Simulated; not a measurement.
# Single-point calculation of C2H7B (charge −1)

C2H7B, charge −1, multiplicity 2, computed with UKS LC-wPBE with omega 0.1 1/bohr/def2-TZVP.

The geometry comes from this level: PBE-D4/def2-TZVP.

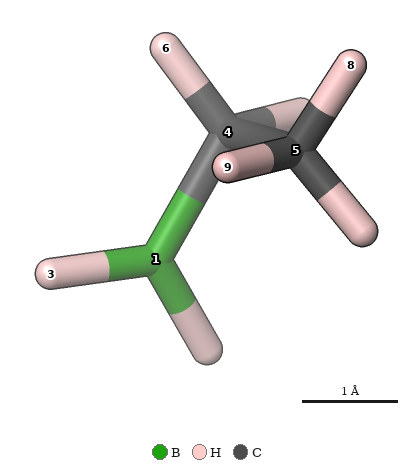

*The structure (stick view, seen at a tilt; atoms are numbered from 1 in the order of the input).*

Bond lengths as drawn: B–C 1.56 Å, B–H 1.21 Å, C–C 1.56 Å and C–H 1.10 Å.

Results in brief:

- outcome: converged
- total energy: −2860.5144 eV
- ⟨S²⟩: 0.753
- SCF solution under orbital rotations: stable
- HOMO (either spin): 1.80 eV
- LUMO (either spin): 5.72 eV
- hardware: 4 threads of Intel Xeon @ 2.50GHz, 180 GiB of memory available, shared host
- wall time: 3.6 s (CPU time 12 s)
- peak memory: 0.26 GiB

Remarks:

The highest filled orbital lies above zero: either the extra electron isn't bound at this level, or the self-interaction error of the functional lifts the level.

Input:
```yaml
crystal:
  periodic: [false, false, false]
  atoms:
    - {symbol: B, position_ang: [0.599331, 1.123533, 0.538729]}
    - {symbol: H, position_ang: [1.804406, 1.132859, 0.506281]}
    - {symbol: H, position_ang: [0.014632, 2.161770, 0.355638]}
    - {symbol: C, position_ang: [-0.180237, -0.216307, 0.666867]}
    - {symbol: C, position_ang: [-0.321964, -0.679880, -0.814665]}
    - {symbol: H, position_ang: [-1.187476, -0.109023, 1.096789]}
    - {symbol: H, position_ang: [0.358182, -0.996433, 1.226010]}
    - {symbol: H, position_ang: [-0.870989, -1.631150, -0.864372]}
    - {symbol: H, position_ang: [-0.873966, 0.052650, -1.422305]}
    - {symbol: H, position_ang: [0.658080, -0.838019, -1.288962]}
basis:
  gaussian: {orbitals: def2-TZVP, initial_orbitals: start.molden}
total_charge: -1
magnetization: {spin_polarized: true, initial_magnetization: 1}
hamiltonian: {xc: {name: LC-wPBE, parameters: {omega: 0.1/bohr}}}
scf: {omitted_lower_state_checks: [starts]}
output: {orbitals: {seedname: orbitals}}
```

Run as:
```bash
dft run in.yaml --threads 4 --pin off --events-out ev --progress --plain --max-ram 3916MiB
```

Log:
```
Functional definition: LC-wPBE
  name "LC-wPBE"
  cite "Vydrov & Scuseria, J. Chem. Phys. 125, 234109 (2006) doi:10.1063/1.2409292"
  cite "Heyd & Scuseria, J. Chem. Phys. 120, 7274 (2004) doi:10.1063/1.1668634"
  cite "Ernzerhof & Perdew, J. Chem. Phys. 109, 3313 (1998) doi:10.1063/1.476928"
  cite "Perdew, Burke & Ernzerhof, Phys. Rev. Lett. 77, 3865 (1996) doi:10.1103/PhysRevLett.77.3865"
  parent pbe
  parameter omega = 0.4/bohr
  exchange = pbe_x_sr(omega) + exact_x_lr(omega)
  correlation = pbe_c
  with omega = 0.1/bohr from the input
these checks for a lower state are left out or cut short: starts
837 factors; their error is unknown
73 factors; integrals over basis functions are off by at most 3.7e-7 eV
mean field evaluation 1: about -2860.2768 eV, gradient 7.6e0 eV
mean field evaluation 2: about -2860.5369 eV, gradient 2.8e-1 eV
mean field evaluation 4: about -2860.5144 eV, gradient 1.1e-2 eV
mean field -2860.51441052 eV, -105.1219656602 hartree, gradient 7.5e-5 eV, S^2 0.753225; 0 other end points of the search recorded, 0 dependent functions left out
reference -2860.51441070 eV, -105.1219656670 hartree; 13, 12 occupied and 122, 123 virtual orbitals, 837 factors
Total energy: -2860.51441070 eV, -105.1219656670 hartree
Checks for a lower state left out: starts
```

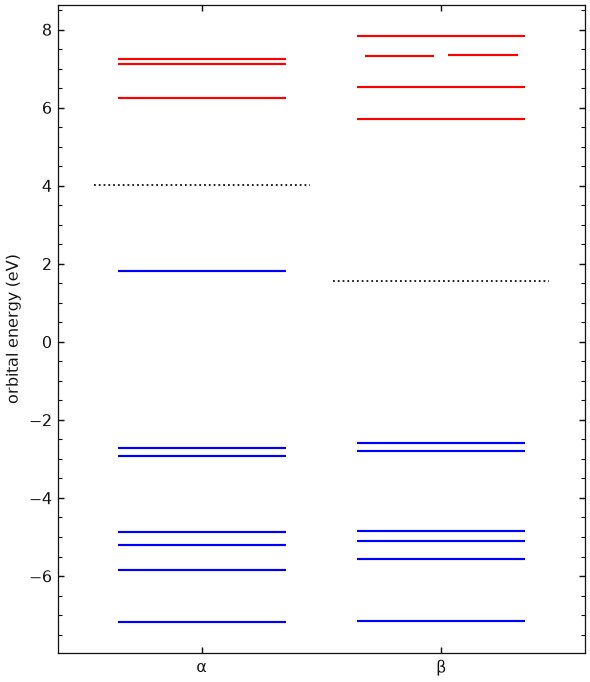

*Orbital energies near the frontier for α and β spins; the dotted line parts filled from empty levels, and levels within 0.02 eV of each other stand side by side.*

α: highest filled 1.80 eV, lowest empty 6.24 eV, 4.44 eV apart; β: highest filled −2.60 eV, lowest empty 5.72 eV, 8.32 eV apart.
